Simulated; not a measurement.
**Optical spectrum of VSe2 (model structure), level by level**

How far do the settings move the optical read-outs of VSe2 (model structure)? The cell was made here by substitution or stacking, whether or not such a phase is known.

Method: DFT, PBE, plane-wave PAW, default files, scalar-relativistic, independent-particle optical response without local fields.

### Step 1. Set-up

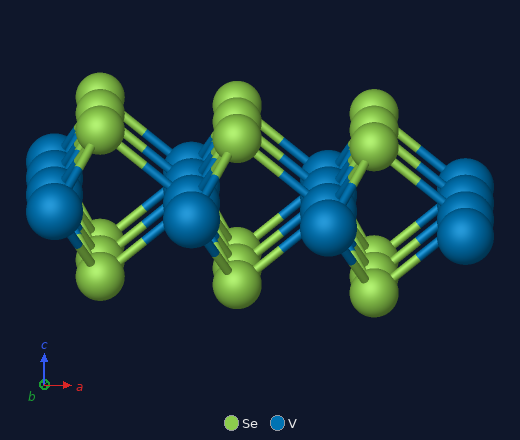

Start, viewed nearly edge on; selenium green, vanadium blue. 3×3×1 cells are drawn. Bonds to atoms that aren't drawn are left out. Some periodic images of atoms are drawn too.

The cell holds 3 atoms: 2 Se and 1 V. Its edges and angles: a = 3.425 Å, b = 3.425 Å, c = 30.164 Å, α = 90.0°, β = 90.0°, γ = 120.0°. All S replaced by Se in a single layer of VS2. Vacuum lies along c. The height across the vacuum is the one that the program set for its solve, not the one typed.

### Step 2. Relaxation

Spectra hang on bond lengths, so the cell is first brought to its minimum.

This step: DFT, PBE, plane-wave PAW, default files, scalar-relativistic, relaxation.

Input file input.yaml:

```yaml
crystal:
  lattice:
    - [3.42492852, 0.0, 0.0]
    - [-1.71246426, 2.9660751, 0.0]
    - [0.0, 0.0, 18.96166474]
  atoms:
    - { symbol: Se, position: [0.33333333, 0.66666667, 0.58390492] }
    - { symbol: Se, position: [0.33333333, 0.66666667, 0.41609508] }
    - { symbol: V, position: [0.0, 0.0, 0.5], spin: 2.0 }
  periodic: [true, true, false]
magnetization:
  spin_polarized: true
kpoints:
  mp_grid: { grid: [9, 9, 1] }
scf:
  occupations: { method: fermi_dirac, width: 0.05 }
hamiltonian:
  xc: pbe
  pseudopotentials: { kind: paw }
output:
  forces: true
  stress: true
relax:
  f_tol: 0.02
  max_steps: 50
  cell: {}
```

Run with:

```
dft run input.yaml --threads 4 --pin off --max-ram 8192MiB --backend cpu --events-out ev --progress --plain --runs-dir out
```

Numbers of over 12 decimals in the logs are rounded to 6 here.

Output:

```text
[...]
cell:  # Å, volume = 291.3237 Å³
    - [3.339480, 0.0, 0]
    - [-1.669740, 2.892074, 0]
    - [0, 0, 30.163908]
  atoms:
    - { symbol: Se, position: [0.333333, 0.666667, 0.367301] }
    - { symbol: Se, position: [0.333333, 0.666667, 0.261320] }
    - { symbol: V, position: [3.700743442989877e-17, 3.2895496857430816e-17, 0.314310] }
[key lines of the parts left out:]
SCF converged after 10 iterations
Magnetization: 0.9873 μB (22.9937 up, 22.0063 down)
Free energy (F): -13852.705122 eV
Fermi energy:    -5.445185 eV
P = ½ c Tr σ = -0.0013 N/m
```

Wall time 19 s (4 threads of Intel Xeon Platinum 8488C (Sapphire Rapids), shared host); peak memory 0.76 GiB; 68 s of CPU time.

With the open boundary the program solves in a cell lengthened to 30.2 Å along the normal; volumes below are of that cell.

The steps of the relaxation:

| step | energy less that of the first step (eV) | largest force component (eV/Å) | volume (Å³) |
| --- | --- | --- | --- |
| 1 | 0.0000 | 0.1870 | 306.42 |
| 2 | -0.0424 | 0.1540 | 291.91 |
| 3 | -0.0383 | 0.2899 | 291.49 |
| 4 | -0.0442 | 0.0041 | 291.32 |
| 5* | -0.0437 | 0.0039 | 291.32 |

Relaxation steps marked * repeat the geometry before them on a plane-wave basis chosen anew for their cell, so energy and pressure can jump there. Relaxation step 3 was tried and not accepted.

Forces are held to the 12 operations that the run works with; a distortion that breaks them can't arise in this run.

| cell as run | before | after | change |
| --- | --- | --- | --- |
| a (Å) | 3.425 | 3.339 | -2.5 % |
| b (Å) | 3.425 | 3.339 | -2.5 % |

Final coordinates:

```xyz
3
Lattice="3.3395 0.0000 0.0000 -1.6697 2.8921 0.0000 0.0000 0.0000 30.1639" Properties=species:S:1:pos:R:3
Se    0.0000    1.9280   11.0792
Se    0.0000    1.9280    7.8824
V     0.0000    0.0000    9.4808
```

The relaxation ends with a largest force component of 0.0039 eV/Å.

### Step 3. Spectrum

The spectrum is a sum over vertical transitions between filled and empty bands at the fixed density, so many empty bands are needed.

This step: DFT, PBE, plane-wave PAW, default files, scalar-relativistic, independent-particle optical response without local fields.

Input file input.yaml:

```yaml
crystal:
  lattice:
    - [3.3394796268, 0.0, 0.0]
    - [-1.6697398134, 2.8920741922, 0.0]
    - [0.0, 0.0, 18.2]
  atoms:
    - { symbol: Se, position: [0.3333333333, 0.6666666667, 0.5878237791] }
    - { symbol: Se, position: [0.3333333333, 0.6666666667, 0.4121762209] }
    - { symbol: V, position: [0.0, 0.0, 0.5], spin: 2.0 }
magnetization:
  spin_polarized: true
kpoints:
  mp_grid: { grid: [9, 9, 1] }
scf:
  occupations: { method: gaussian, width: 0.02 }
hamiltonian:
  xc: pbe
  pseudopotentials: { kind: paw }
output:
  optics:
    e_range: [0, 12]
    de: 0.05
    sigma: 0.1
    nscf_kmesh: { grid: [18, 18, 1] }
    bands: { spectra_wanted_up_to: 12 }
```

Output:

```text
[...]
Crystal: 3 atoms, lattice volume = 175.776 Å³
Basis set: ecut = 420 eV, 3493 PW (Γ)
Bands: 29, of which v1, the nominal top of the filled ones, is band 23 counted from 1 (22 counted from 0)
[...]
k-points: 12 of 81 (time reversal used)
[...]
SCF 1 converged in 15 iterations: F = -13852.704607 eV  dr2 = 8.30e-12
[...]
SCF converged after 15 iterations
Magnetization: 1.0000 μB (23.0000 up, 22.0000 down)
[...]
Free energy (F): -13852.704607 eV
[...]
Fermi energy:    0.005555 eV
[...]
(head of the table of spectra)
# eps_inf(xx yy zz) = 8.579760 8.579760 4.113541
# eps_inf_bands = all
# eps_inf_summed_bands(xx yy zz) = 8.548310 8.548310 4.083535
# eps_inf_completed(xx yy zz) = 8.579760 8.579760 4.113541
# k_sum = mesh_cells
# eps2_relative_error = 0.0011
# eps_inf_relative_error = 0.0038
# f_sum_n_eff(xx yy zz) = 18.339281 18.339281 18.477052 of n_electrons = 45.000000
# f_sum_n_eff_momentum_only(xx yy zz) = 15.836933 15.836933 15.881349
# n_bands = 51
# n_bands_set_by = photon_energy
# valid_up_to_ev = 15.821101
# evaluated_top_ev = 84.700000
# all_electron_strengths = true
# band_completion = completed
# lanczos_steps = 8
# wanted_up_to_ev = 12.000000
# change_inside_cells = 0.0006 (estimated)
```

Elapsed: 33 s, on 4 threads; peak memory 1.6 GiB.

This step gave:

```
magnetization                                         : 1 μB
absolute magnetization                                : 1.316 μB
site moments                                          : -0.05568, -0.05568, 0.9266 μB
static polarisability along x                         : 10.98 Å
onset (0.5 % absorbance, or the direct gap if higher) : 0.6784 eV
strongest absorbance peak                             : 3.128 eV
peak absorbance                                       : 19.76 %
least direct gap on the mesh                          : 0.6784 eV
bands summed                                          : 51
spectra valid up to                                   : 15.82 eV
program's estimate of the k-sum error in Im epsilon   : 0.11 %
electrons in the f-sum                                : 18.34
```

The absorbance of the free sheet, E ∥ x or y has structure finer than the step of the table below, so its rows give means over 0.5 eV, whole bins alone (the curve runs from 0 to 12 eV). Peaks (eV: height): 1.85: 9.25, 3.15: 19.7, 4.95: 14.9, 9.05: 17.9.

The absorbance of the free sheet, E ∥ x or y by photon energy; means over each step:

| photon energy (eV) | absorbance of the free sheet, E ∥ x or y (%) |
| --- | --- |
| 0.5 | 0.334 |
| 1.0 | 5.47 |
| 1.5 | 6.01 |
| 2.0 | 7.20 |
| 2.5 | 8.84 |
| 3.0 | 17.6 |
| 3.5 | 17.3 |
| 4.0 | 14.7 |
| 4.5 | 12.7 |
| 5.0 | 12.4 |
| 5.5 | 6.83 |
| 6.0 | 3.67 |
| 6.5 | 2.88 |
| 7.0 | 2.70 |
| 7.5 | 3.78 |
| 8.0 | 7.12 |
| 8.5 | 11.4 |
| 9.0 | 16.8 |
| 9.5 | 14.4 |
| 10.0 | 13.7 |
| 10.5 | 13.8 |
| 11.0 | 9.21 |
| 11.5 | 9.35 |

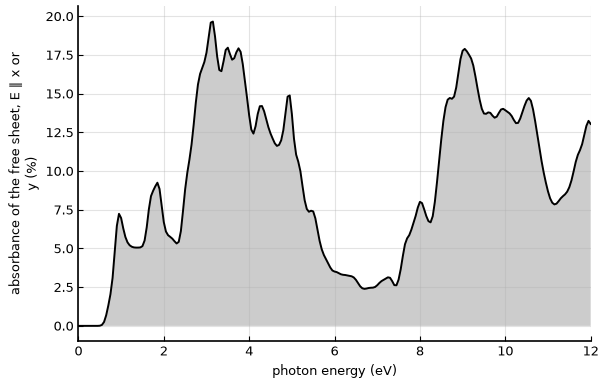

Absorbance of the free sheet, E ∥ x or y, plotted against photon energy.

### Step 4. Spin-orbit coupling

Spin-orbit coupling splits p, d and f bands, most on heavy atoms, and doubles the states to solve for.

This step: DFT, PBE, plane-wave PAW, default files, with spin-orbit coupling, independent-particle optical response without local fields.

input.yaml, the sections that differ from step 3:

```yaml
crystal:
  lattice:
    - [3.3394796268, 0.0, 0.0]
    - [-1.6697398134, 2.8920741922, 0.0]
    - [0.0, 0.0, 18.2]
  atoms:
    - { symbol: Se, position: [0.3333333333, 0.6666666667, 0.5878237791] }
    - { symbol: Se, position: [0.3333333333, 0.6666666667, 0.4121762209] }
    - { symbol: V, position: [0.0, 0.0, 0.5], spin: 2.0, spin_axis: [0.0, 0.0, 1.0] }
magnetization:
  noncollinear: true
  spin_orbit: true
hamiltonian:
  xc: pbe
  pseudopotentials: { kind: paw_fr }
# kpoints, scf, output: as in step 3
```

Output:

```text
Warning: scf.convergence.dr2_threshold = 1e-7 eV is looser than 1e-11 eV, the default for `output.optics` on PAW and all-electron files: empty levels that such a close leaves unsettled move lines of the spectra; set scf.convergence.dr2_threshold to the tightest value that every SCF of the run reaches
[...]
Crystal: 3 atoms, lattice volume = 175.776 Å³
Basis set: ecut = 420 eV, 3493 PW (Γ)
Bands: 54, of which v1, the nominal top of the filled ones, is band 45 counted from 1 (44 counted from 0)
[...]
k-points: 19 of 81 (time reversal used)
[...]
SCF 1 converged in 16 iterations: F = -13853.130082 eV  dr2 = 8.12e-11
[...]
SCF converged after 16 iterations
[...]
Magnetization: |M| = 0.9999 μB,  M = (+0.0000, +0.0000, +0.9999) μB
[...]
Free energy (F): -13853.130082 eV
[...]
Fermi energy:    0.030242 eV
[...]
(head of the table of spectra)
# eps_inf(xx yy zz) = 8.637198 8.637198 4.113174
# eps_inf_bands = all
# eps_inf_summed_bands(xx yy zz) = 8.603926 8.603926 4.081324
# eps_inf_completed(xx yy zz) = 8.637198 8.637198 4.113174
# k_sum = mesh_cells
# eps2_relative_error = 0.0011
# eps_inf_relative_error = 0.0038
# f_sum_n_eff(xx yy zz) = 18.222738 18.222738 18.362713 of n_electrons = 45.000000
# f_sum_n_eff_momentum_only(xx yy zz) = 15.746473 15.746473 15.791693
# n_bands = 99
# n_bands_set_by = photon_energy
# valid_up_to_ev = 14.896635
# evaluated_top_ev = 83.950000
# all_electron_strengths = true
# band_completion = completed
# lanczos_steps = 9
# wanted_up_to_ev = 12.000000
# change_inside_cells = 0.0006 (estimated)
```

Wall time 4.1 min (4 threads); peak memory 3.4 GiB.

Numbers from this step:

| Quantity | Value |
| --- | --- |
| magnetization | 0.9999 μB |
| absolute magnetization | 1.314 μB |
| static polarisability along x | 11.06 Å |
| onset (0.5 % absorbance, or the direct gap if higher) | 0.6290 eV |
| strongest absorbance peak | 3.010 eV |
| peak absorbance | 18.60 % |
| least direct gap on the mesh | 0.6290 eV |
| bands summed | 99 |
| spectra valid up to | 14.90 eV |
| electrons in the f-sum | 18.22 |

The absorbance of the free sheet has structure finer than the step of the table below, so its rows give means over 0.5 eV, whole bins alone (the curve runs from 0 to 12 eV). Peaks (eV: height): base run 1.85: 9.25, 3.15: 19.7, 4.95: 14.9, 9.05: 17.9; spin-orbit coupling 0.95: 7.11, 1.85: 9.47, 3.00: 18.6, 3.70: 18.2, 9.05: 17.6.

The runs together. The absorbance of the free sheet by photon energy; means over each step:

| photon energy (eV) | base run (%) | spin-orbit coupling (%) |
| --- | --- | --- |
| 0.5 | 0.334 | 0.371 |
| 1.0 | 5.47 | 5.47 |
| 1.5 | 6.01 | 5.97 |
| 2.0 | 7.20 | 7.35 |
| 2.5 | 8.84 | 9.13 |
| 3.0 | 17.6 | 17.2 |
| 3.5 | 17.3 | 17.3 |
| 4.0 | 14.7 | 14.6 |
| 4.5 | 12.7 | 12.8 |
| 5.0 | 12.4 | 12.3 |
| 5.5 | 6.83 | 6.88 |
| 6.0 | 3.67 | 3.72 |
| 6.5 | 2.88 | 2.94 |
| 7.0 | 2.70 | 2.71 |
| 7.5 | 3.78 | 3.96 |
| 8.0 | 7.12 | 6.96 |
| 8.5 | 11.4 | 11.5 |
| 9.0 | 16.8 | 16.6 |
| 9.5 | 14.4 | 14.5 |
| 10.0 | 13.7 | 13.7 |
| 10.5 | 13.8 | 13.7 |
| 11.0 | 9.21 | 9.31 |
| 11.5 | 9.35 | 9.32 |

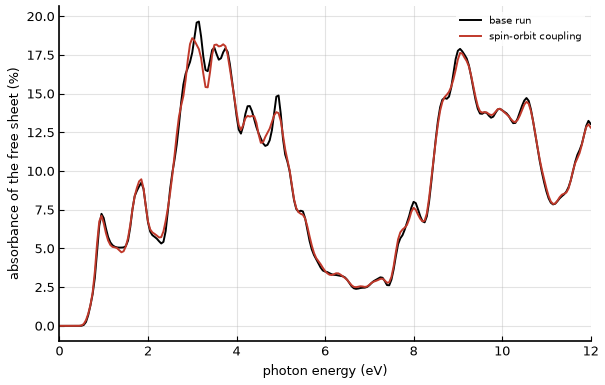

Absorbance of the free sheet against photon energy.

The static polarisability goes from 11.0 to 11.1 Å, the least direct gap goes from 0.678 to 0.629 eV, the onset goes from 0.678 to 0.629 eV and the strongest peak goes from 3.13 to 3.01 eV, at 7.4 times the base run's time.

### Step 5. A changed input

In this try the input is made faulty on purpose, to show what that does.

This step: DFT, PBE, plane-wave PAW, default files, scalar-relativistic, independent-particle optical response without local fields.

Input file input.yaml:

```yaml
crystal:
  lattice:
    - [3.3394796268, 0.0, 0.0]
    - [-1.6697398134, 2.8920741922, 0.0]
    - [0.0, 0.0, 18.2]
  atoms:
    - { symbol: Se, position: [0.3333333333, 0.6666666667, 0.5878237791] }
    - { symbol: Se, position: [0.3333333333, 0.6666666667, 0.4121762209] }
    - { symbol: V, position: [0.0, 0.0, 0.5], spin: 2.0 }
magnetization:
  spin_polarized: true
kpoints:
  mp_grid: { grid: [9, 9, 1] }
scf:
  occupations: { method: gaussian, width: 0.02 }
  n_extra_bands: 1
  max_iter: 60
hamiltonian:
  xc: pbe
  pseudopotentials: { kind: paw }
output:
  optics:
    e_range: [0, 12]
    de: 0.05
    sigma: 0.1
    nscf_kmesh: { grid: [18, 18, 1] }
    bands: scf
```

Output:

```text
Warning: the band count 24 (scf.n_extra_bands) hosts the net moment |M| = 2.0000 μB (N_el = 45) but caps the reachable moment at 2·n_bands − N_el = 3.0000 μB, below the 29 bands that the automatic rule leaves for it — a moment growing past the seed, or the majority channel's smearing tail, pins there with fewer empty majority states than that count leaves; raise or omit scf.n_extra_bands unless the cap is intended
[...]
Crystal: 3 atoms, lattice volume = 175.776 Å³
Basis set: ecut = 420 eV, 3493 PW (Γ)
Bands: 24, of which v1, the nominal top of the filled ones, is band 23 counted from 1 (22 counted from 0)
Symmetry: 12 space group operations
[...]
k-points: 12 of 81 (time reversal used)
[...]
Starting moments: Σ|m| = 2 μB on 1 of 3 sites
[...]
SCF iter  14: F=-13852.704607 eV  HF=-13852.704607 eV  |F-HF|=0.00e0  |Δ(HF+E_count)|=  1.64e-11  Δρ=1.08e-8 (↑1.08e-8 ↓5.28e-9)  dr2=8.44e-13  dr2_m=1.41e-14  M=1.000 μB ∫|m|=1.322 μB  ethr=1.00e-12  ⟨swp⟩=2.7  Hψ=1659  notcnv=0
SCF 1 converged in 14 iterations: F = -13852.704607 eV  dr2 = 8.44e-13
[...]
NSCF: frozen V_eff on 37 k-points
SCF converged after 14 iterations
Magnetization: 1.0000 μB (23.0000 up, 22.0000 down)
Absolute magnetization: 1.3155 μB (∫|ρ↑−ρ↓|, with the PAW one-centre terms)
[...]
Per-site moments (μB) at R_I (Å): [(-0.055678, 1.033083), (-0.055678, 1.033083), (0.926604, 1.033083)]
Free energy (F): -13852.704607 eV
[...]
Internal energy: -13852.704607 eV  (E = F + TS)
E sigma→0 (E₀):  -13852.704607 eV
Fermi energy:    0.005554 eV
[...]
--- Band table (eV; the first three rows and the last of 24) ---
  k-point 0 ↑: bands = [... 19 lower, -1.4880, -0.8220, -0.8220, -0.1514, 2.5859]
  k-point 1 ↑: bands = [... 19 lower, -1.6798, -1.0229, -0.7905, -0.2187, 2.0248]
  k-point 2 ↑: bands = [... 19 lower, -1.4584, -1.4181, -1.0382, -0.4973, 1.3675]
  k-point 11 ↓: bands = [... 19 lower, -3.0587, -2.9514, -1.2753, 0.8158, 1.8306]
```

Run time: 15 s. Hardware: 4 threads; peak memory 1 GiB; 56 s of CPU time.

The run finished. A setting was moved off its sound value on purpose, so it serves as a test and not as the result.

The fault put into the input: too few empty bands for the window (output.optics.bands = "scf" and scf.n_extra_bands = 1).

The base run's input doesn't have this fault.

### Step 6. Functional PBEsol

Another local or semilocal functional on the same cell shows how much of the result is the choice of functional.

This step: DFT, PBEsol, plane-wave PAW, default files, scalar-relativistic, independent-particle optical response without local fields.

Changes to input.yaml since step 5:

```diff
@@ -15,6 +15,4 @@
   occupations: { method: gaussian, width: 0.02 }
-  n_extra_bands: 1
-  max_iter: 60
 hamiltonian:
-  xc: pbe
+  xc: pbesol
   pseudopotentials: { kind: paw }
@@ -26,2 +24,2 @@
     nscf_kmesh: { grid: [18, 18, 1] }
-    bands: scf
+    bands: { spectra_wanted_up_to: 12 }
```

Output:

```text
[...]
Crystal: 3 atoms, lattice volume = 175.776 Å³
Basis set: ecut = 420 eV, 3493 PW (Γ)
Bands: 29, of which v1, the nominal top of the filled ones, is band 23 counted from 1 (22 counted from 0)
[...]
k-points: 12 of 81 (time reversal used)
[...]
SCF 1 converged in 16 iterations: F = -13735.795223 eV  dr2 = 2.50e-14
[...]
SCF converged after 16 iterations
Magnetization: 1.0000 μB (23.0000 up, 22.0000 down)
[...]
Free energy (F): -13735.795223 eV
[...]
Fermi energy:    -0.102189 eV
[...]
(head of the table of spectra)
# eps_inf(xx yy zz) = 8.975628 8.975628 4.137117
# eps_inf_bands = all
# eps_inf_summed_bands(xx yy zz) = 8.944393 8.944393 4.107342
# eps_inf_completed(xx yy zz) = 8.975628 8.975628 4.137117
# k_sum = mesh_cells
# eps2_relative_error = 0.0012
# eps_inf_relative_error = 0.0038
# f_sum_n_eff(xx yy zz) = 18.364328 18.364328 18.504090 of n_electrons = 45.000000
# f_sum_n_eff_momentum_only(xx yy zz) = 15.871549 15.871549 15.914523
# n_bands = 51
# n_bands_set_by = photon_energy
# valid_up_to_ev = 15.771266
# evaluated_top_ev = 84.450000
# all_electron_strengths = true
# band_completion = completed
# lanczos_steps = 8
# wanted_up_to_ev = 12.000000
# change_inside_cells = 0.0005 (estimated)
```

It took 33 s on 4 threads; peak memory 1.6 GiB; 2.1 min of CPU time.

Numbers from this step:

```
magnetization                                         : 1.0000 μB
absolute magnetization                                : 1.288 μB
site moments                                          : -0.05094, -0.05094, 0.9146 μB
static polarisability along x                         : 11.55 Å
onset (0.5 % absorbance, or the direct gap if higher) : 0.6924 eV
strongest absorbance peak                             : 3.122 eV
peak absorbance                                       : 19.93 %
least direct gap on the mesh                          : 0.6924 eV
bands summed                                          : 51
spectra valid up to                                   : 15.77 eV
program's estimate of the k-sum error in Im epsilon   : 0.12 %
electrons in the f-sum                                : 18.36
```

The absorbance of the free sheet has structure finer than the step of the table below, so its rows give means over 0.5 eV, whole bins alone (the curve runs from 0 to 12 eV). Peaks (eV: height): base run 1.85: 9.25, 3.15: 19.7, 4.95: 14.9, 9.05: 17.9; functional PBEsol 0.85: 7.35, 1.85: 9.15, 3.10: 19.8, 4.95: 14.8, 9.15: 18.0.

The runs together. Absorbance of the free sheet against photon energy; means over each step:

| photon energy (eV) | base run (%) | functional PBEsol (%) |
| --- | --- | --- |
| 0.5 | 0.334 | 0.497 |
| 1.0 | 5.47 | 5.77 |
| 1.5 | 6.01 | 5.99 |
| 2.0 | 7.20 | 7.09 |
| 2.5 | 8.84 | 9.12 |
| 3.0 | 17.6 | 17.6 |
| 3.5 | 17.3 | 17.7 |
| 4.0 | 14.7 | 14.2 |
| 4.5 | 12.7 | 12.8 |
| 5.0 | 12.4 | 12.6 |
| 5.5 | 6.83 | 6.89 |
| 6.0 | 3.67 | 3.66 |
| 6.5 | 2.88 | 2.99 |
| 7.0 | 2.70 | 2.77 |
| 7.5 | 3.78 | 4.30 |
| 8.0 | 7.12 | 7.81 |
| 8.5 | 11.4 | 12.0 |
| 9.0 | 16.8 | 16.7 |
| 9.5 | 14.4 | 14.4 |
| 10.0 | 13.7 | 13.7 |
| 10.5 | 13.8 | 13.3 |
| 11.0 | 9.21 | 8.86 |
| 11.5 | 9.35 | 9.43 |

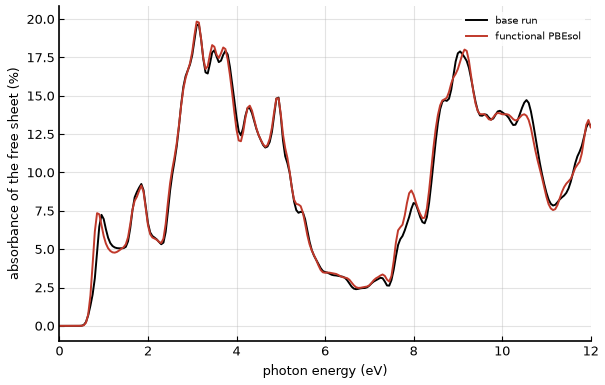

Absorbance of the free sheet, plotted against photon energy.

The static polarisability goes from 11.0 to 11.6 Å, the least direct gap goes from 0.678 to 0.692 eV, the onset goes from 0.678 to 0.692 eV and the strongest peak goes from 3.13 to 3.12 eV, at about the same cost.

(Continued in part 2 of 2.)

[Logs are printed without paths, hosts, clocks, repeated set-up lines and the standing remarks that a program may print on its own settings, such as how far it seeks lower states.]

[Hosts, paths, dates, database ids (printed as entryN), source tags and the programs' standing remarks are cut or masked in the printed files.]
